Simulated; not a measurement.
# Mode Grüneisen parameters of KF

Carobbiite (KF) in the cubic space group Fm3̄m, with a = 5.162 Å. Phonons computed with LDA by density-functional perturbation theory on 4 × 4 × 4 wavevectors.

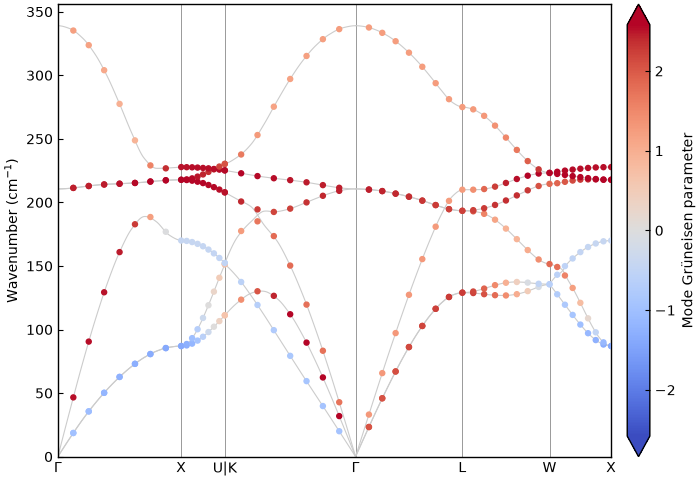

The Grüneisen parameter of a mode, −d ln ω / d ln V, tells how its frequency responds to a change of volume; here it comes from phonons at 98.5 and 101.5 % of the volume. Apart from Γ itself it runs on this path from −1.39 (at X, 87.0 cm⁻¹) to 2.63 (between Γ and K, about 25 % of the way from Γ, 62.3 cm⁻¹). 23 % of the points are negative: these modes stiffen as the crystal expands, and where they dominate, at low temperature, they can make it contract on heating.

Cost of the run (DFPT phonons, LDA, KF, 2 atoms, k-mesh 8×8×8, cutoff 420 eV, q-mesh 4×4×4): 37 s of wall time on 4 threads of Arm Neoverse V2, shared host.
